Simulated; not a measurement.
System: Na, space group Im-3m (No. 229).

The given structure:
```xyz
1
Lattice="-2.1410 2.1410 2.1410 2.1410 -2.1410 2.1410 2.1410 2.1410 -2.1410" Properties=species:S:1:pos:R:3 pbc="T T T"
Na    0.0000    0.0000    0.0000
```

How it was computed, with an electronic-structure code: all-electron LAPW DFT, no spin polarisation; energies at scaled volumes of the given cell, shape and fractions fixed, counted from the fit's minimum, third-order Birch-Murnaghan fit. Level: PBE.

```tsv
setting	value
k mesh	9×9×9
occupations	Fermi–Dirac
smearing width	0.05 eV
potentials	all electron LAPW, scalar relativistic
program settings	basis error eV/atom 0.0005
```

What does the calculation give for the energy against volume? The volume takes the values 36.90, 37.69, 38.47, 39.26, 40.04, 40.83, 41.61 Å³/atom.

A third-order Birch–Murnaghan fit gives V0 = 36.93 Å³/atom, B0 = 7.7 GPa and B′ = 3.6. The energy rises from 0.00 meV/atom at volume 36.90 Å³/atom to 11.92 meV/atom at 41.61 Å³/atom.

```csv
volume (Å³/atom),energy (meV/atom)
36.90,0.00
37.69,0.36
38.47,1.46
39.26,3.21
40.04,5.58
40.83,8.51
41.61,11.92
```

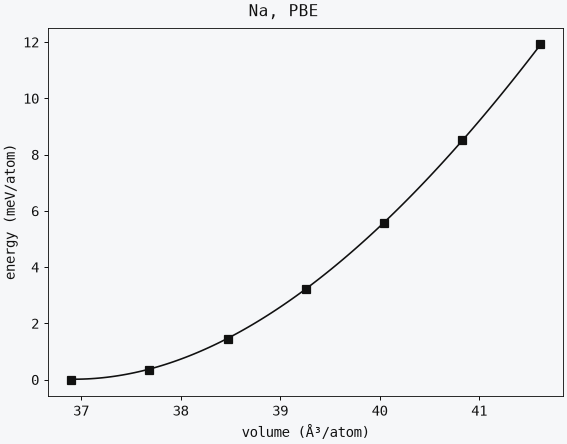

Note: the fit and the printed pressures don't fully agree, or the minimum lies near the end of the range.

Cost: the PBE equation of state behind this took 6.1 s (wall time) on one thread of Arm Neoverse V2. The host was shared, and the program was a development build.
